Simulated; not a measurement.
# The (100) face of CsCl-type HfRu (6-atom slab): surface electronic structure, part 3 of 3

How far below the vacuum do the levels of the (100) face of CsCl-type HfRu (6-atom slab) lie, and where along the normal do they sit? Spin–orbit coupling is left out of the bands unless a step names it.

DFT, PBEsol, plane-wave PAW, default files, scalar-relativistic (the session's first sound run).

So far, work function, upper face (eV): step 3 (relaxation) 4.17; step 4 (bands by layer) 4.13.

### 5. With LDA

This step: DFT, LDA, plane-wave PAW, default files, scalar-relativistic.

The run is repeated with LDA on the same cell, to see how much the levels hang on the functional.

File input.yaml:

```yaml
crystal:
  lattice:
    - [3.233, 0.0, 0.0]
    - [0.0, 3.233, 0.0]
    - [0.0, 0.0, 22.0825]
  atoms:
    - { symbol: Hf, position: [1.0, 1.0, 0.6755842006] }
    - { symbol: Ru, position: [0.5, 0.5, 0.6093437913] }
    - { symbol: Hf, position: [1.0, 1.0, 0.5341884992] }
    - { symbol: Ru, position: [0.5, 0.5, 0.4635913505] }
    - { symbol: Hf, position: [1.0, 1.0, 0.390195856] }
    - { symbol: Ru, position: [0.5, 0.5, 0.316993094] }
kpoints:
  mp_grid: { grid: [12, 12, 1] }
scf:
  occupations: { method: fermi_dirac, width: 0.05 }
  n_extra_bands: 8
hamiltonian:
  xc: lda
  pseudopotentials: { kind: paw }
output:
  forces: true
  write_potential: true
  volumetric_format: []
  eigenstates:
    kpoints:
      - [0.5, 0.5, 0.0]
      - [0.475, 0.475, 0.0]
      - [0.45, 0.45, 0.0]
      - [0.425, 0.425, 0.0]
      - [0.4, 0.4, 0.0]
      - [0.375, 0.375, 0.0]
      # [... 40 more points ...]
      - [0.5, 0.42857143, 0.0]
      - [0.5, 0.46428571, 0.0]
    e_range: [-8.0, 4.0]
    unfold:
      supercell_matrix: [[1, 0, 0], [0, 1, 0], [0, 0, 1]]
      layers:
        axis: 3
        edges: [0.135854, 0.426893, 0.426993, 0.571666, 0.571766, 0.856723]
efield:
  axis: 3
  dipole_correction: true
```

On the command line:

```console
$ dft run input.yaml --threads 4 --pin off --max-ram 14336MiB --backend cpu --events-out ev --progress --plain --runs-dir out
```

Numbers of over 12 decimals in the logs are rounded to 6 here.

What it wrote:

```text
[...]
Crystal: 6 atoms, lattice volume = 230.813 Å³
Basis set: ecut = 420 eV, 4513 PW (Γ)
Bands: 71, of which v1, the nominal top of the filled ones, is band 63 counted from 1 (62 counted from 0)
Symmetry: 8 space group operations
[...]
k-points: 28 of 144
[...]
SCF iter   1: F=—  HF=-63705.271563 eV  |F-HF|=—  |Δ(HF+E_count)|=         —  Δρ=1.83e-2  dr2=7.01e0  ethr=1.77e-3  p=0.034 e·Å  D=2.63e-2 V/Å  ΔV_dip=-0.58 eV  dr2_dipole=4.44e0  V_vac-E_F(+/−)=4.13/4.71 eV  ⟨swp⟩=6.1  Hψ=6640  notcnv=0
[...]
SCF iter  11: F=-63705.109826 eV  HF=-63705.109826 eV  |F-HF|=7.25e-8  |Δ(HF+E_count)|=   5.76e-7  Δρ=3.50e-6  dr2=3.49e-8  ethr=7.94e-11  p=0.011 e·Å  D=8.29e-3 V/Å  ΔV_dip=-0.18 eV  dr2_dipole=5.20e-10  V_vac-E_F(+/−)=4.24/4.42 eV  ⟨swp⟩=12.0  Hψ=17075  notcnv=0
[...]
SCF 1 converged in 11 iterations: F = -63705.109826 eV  dr2 = 3.49e-8
[...]
SCF converged after 11 iterations
Free energy (F): -63705.109826 eV
[...]
Internal energy: -63705.079375 eV  (E = F + TS)
E sigma→0 (E₀):  -63705.094600 eV
Entropy (-TS):   -0.030451 eV (-5.075 meV/atom)
Fermi energy:    7.497067 eV
Dipole field:    D = 0.008264 V/Å  (p = 0.010541 e·Å, saw-weighted, corrected)
Work function:   Φ+ = 4.2379 eV   Φ− = 4.4213 eV
[...]
--- Forces (eV/Å), atoms counted from 1 ---
  atom   1  Hf     0.00000000     0.00000000    -0.40664306
  atom   2  Ru     0.00000000     0.00000000     0.10200734
  atom   3  Hf    -0.00000000     0.00000000    -0.04528035
  atom   4  Ru     0.00000000     0.00000000     0.04847179
  atom   5  Hf    -0.00000000     0.00000000    -2.43306259
  atom   6  Ru     0.00000000     0.00000000     2.73454489
  max |Σ_I F_I| component: 3.80e-5 eV/Å
--- Band table (eV; the first three rows and the last of 28) ---
  k-point 0: bands = [... 59 lower, 6.2733, 6.8935, 7.0601, 7.0601, 7.3499, 7.4870, 7.6799, 8.2450, ... 4 higher]
  k-point 1: bands = [... 59 lower, 6.1614, 6.9093, 7.0830, 7.1183, 7.3571, 7.5765, 7.6489, 8.3603, ... 4 higher]
  k-point 2: bands = [... 59 lower, 5.9746, 6.6955, 7.0945, 7.2396, 7.3646, 7.6965, 7.9251, 8.6614, ... 4 higher]
  k-point 27: bands = [... 59 lower, 7.2581, 7.4555, 7.4555, 7.5882, 7.7198, 8.0194, 8.4811, 8.6229, ... 4 higher]
```

Run time: 36 s. Hardware: 4 threads of Arm Neoverse V2, shared host; peak memory 0.9 GiB; 2.3 min of CPU time.

Numbers from this step:

```yaml
free_energy: -63705.1098 eV
energy_at_zero_smearing: -63705.0946 eV
smearing_term_ts: 0.03045 eV
fermi_energy: 7.497 eV
work_function_upper_face: 4.237 eV
work_function_lower_face: 4.421 eV
```

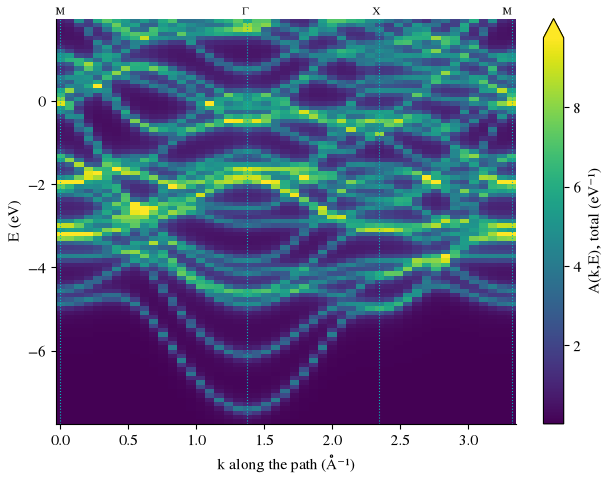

A(k,E), total over k along the path and E. Zero: Fermi level.

Peaks of A(k,E) at the labelled points: for each region the eleven nearest the zero at most, each over 6 % of that point's highest, and the highest may be left out; weight and spread sum the levels within three half widths or 0.3 eV, so near peaks share levels. Peaks of the spectral function, the first 40 of 127 rows:

```
point  weight on  E (eV)  A (1/eV)  weight near the peak  rms spread of levels (eV)
    M      total   -2.98     9.152                     5                      0.132
    M      total   -2.18     5.833                     4                      0.102
    M      total   -1.96     10.59                     4                      0.102
    M      total   -1.36     8.337                     2                          0
    M      total   -0.22     5.652                     3                      0.093
    M      total   -0.04     10.13                     5                      0.154
    M      total     0.2     6.367                     4                       0.11
    M      total    0.52     4.832                     2                       0.15
    M      total       1     5.295                     2                      0.071
    M      total    1.12     5.246                     2                      0.071
    M        top   -4.86     2.296                 0.559                          0
    M        top   -4.54      1.12                 0.235                          0
    M        top   -3.74     1.777                 0.388                          0
    M        top   -3.24      7.71                 2.055                      0.058
    M        top   -2.02     2.355                 0.657                      0.043
    M        top   -1.36     4.225                 1.038                          0
    M        top   -0.24     4.349                 1.519                      0.094
    M        top   -0.04     2.943                  2.16                      0.196
    M        top    0.22     2.935                 1.174                      0.131
    M        top    0.52     1.332                 0.899                      0.136
    M     middle   -4.54     2.421                 0.576                          0
    M     middle   -3.74     2.098                 0.487                          0
    M     middle   -3.24     2.623                 2.094                      0.115
    M     middle   -2.98      6.48                 2.094                      0.115
    M     middle      -2     2.067                 0.722                      0.084
    M     middle   -1.36     1.955                 0.466                          0
    M     middle   -0.02     4.977                 2.143                      0.088
    M     middle    0.08     5.265                 2.129                      0.086
    M     middle    0.52     2.394                 0.731                      0.135
    M     middle    0.98     1.217                 0.272                      0.005
    M     bottom   -3.26     2.234                 0.848                      0.141
    M     bottom   -2.98     1.536                 0.848                      0.141
    M     bottom   -2.18     4.286                  2.62                      0.115
    M     bottom   -1.94     6.907                  2.62                      0.115
    M     bottom   -1.36     2.153                 0.495                          0
    M     bottom   -0.04     2.246                 0.695                       0.11
    M     bottom    0.22     0.953                 0.695                       0.11
    M     bottom    0.52     1.103                 0.369                      0.148
    M     bottom       1     3.979                 1.725                       0.07
    M     bottom    1.12     4.748                 1.725                       0.07
```

The planar mean, electrostatic potential oscillates, so the rows of the table below give means over windows of 1.62 Å about each position, cut where the curve ends. Its maxima inside the range that stand out by 2 % of the span (Å: eV): 7.8: -6.17, 9.4: -6.95, 11.0: -7.81, 12.7: -6.67, 14.3: -9.57. Its minima: 7.1: -15.4, 8.7: -10.8, 10.3: -16.6, 11.8: -11.1, 13.5: -17.0, 14.9: -11.5.

From the Fermi level. The planar mean, electrostatic potential by z; means over each step:

| z (Å) | planar mean, electrostatic potential (eV) |
| --- | --- |
| 0.81 | 4.39 |
| 2.43 | 4.42 |
| 4.05 | 4.38 |
| 5.67 | 1.95 |
| 7.29 | -10.6 |
| 8.91 | -9.23 |
| 10.53 | -12.2 |
| 12.15 | -9.39 |
| 13.77 | -13.1 |
| 15.39 | -7.12 |
| 17.01 | 3.16 |
| 18.63 | 4.20 |
| 20.25 | 4.24 |
| 21.87 | 4.29 |

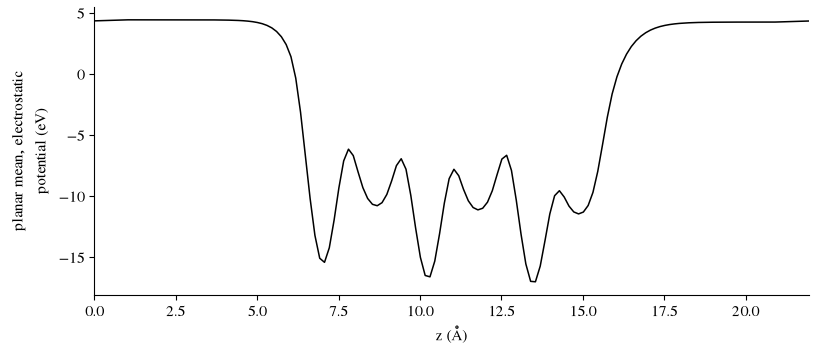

Planar mean, electrostatic potential against z.

Side by side:

```
                      quantity  this run  base run  difference
work function, upper face (eV)    4.2374     4.132       0.105
work function, lower face (eV)    4.4215    4.1212       0.300
```

One result that differs is the work function, lower face, 4.42 eV against 4.12 eV.

### 6. Summary of results

| Quantity | Value |
| --- | --- |
| work function | 4.13 eV |
| states held at the top | -0.15 eV at Γ (82 % in the top region); -0.24 eV at M (99 % in the top region) |
| Ru 4d centre of the filled part above −10 eV, from the plotted curve, middle | -2.70 eV |
| Hf 5d centre of the filled part above −10 eV, from the plotted curve, layer 1 | -2.31 eV |
| Hf 5d centre of the filled part above −10 eV, from the plotted curve, layer 3 | -2.97 eV |

What this shows: The Fermi level of the (100) face of CsCl-type HfRu (6-atom slab) lies 4.13 eV below the vacuum. 2 levels of weight over 0.3 between −3.0 and 1.7 eV at the labelled points keep to the outer layers (over 60 % in the top region, under 6 % in the middle), as surface states do (in so thin a slab a quantum-well level with a node in the middle can look the same); of these the nearest to the zero is at -0.15 eV (Γ). At 21.2 eV the valence spectrum has its highest listed peaks within 10.2 eV at 0.5 eV (Ru 4d), 2.1 eV (Ru 4d) and 2.8 eV (Ru 4d). At 1486.7 eV the valence spectrum has its highest listed peak within 13 eV at 11.8 eV (Hf 4f). The shell named is the one with most of the intensity, cross sections included, not always the one with most states there. With LDA, the work function moves from 4.13 to 4.24 eV. Semilocal functionals put filled localised shells such as Hf 4f too near the top of the filled states. The window's lower edge cuts through the Hf 5p line, so its counts, centres and shares of the area are artefacts of the cut. Small or evenly spaced maxima in the DOS and spectra can be ripples of the k-mesh or the slab's few quantum-well levels. Spin–orbit coupling is left out, which matters for the heavy atoms here. The slab's own atoms span 7.9 Å, so bulk bands appear as a few quantum-well levels, and states of the two faces can mix. The program warns of density or levels in the vacuum in some of these runs, so vacuum levels and energy differences can be a little off.

[Logs are printed without paths, hosts, clocks, repeated set-up lines and the standing remarks that a program may print on its own settings, such as how far it seeks lower states.]

[Hosts, paths, dates, database ids (printed as entryN), source tags and the programs' standing remarks are cut or masked in the printed files.]

[Maps of the electrostatic potential energy from the program leave out the sawtooth potential of an applied field or a dipole correction, so their vacuum need not be flat; work functions include it.]
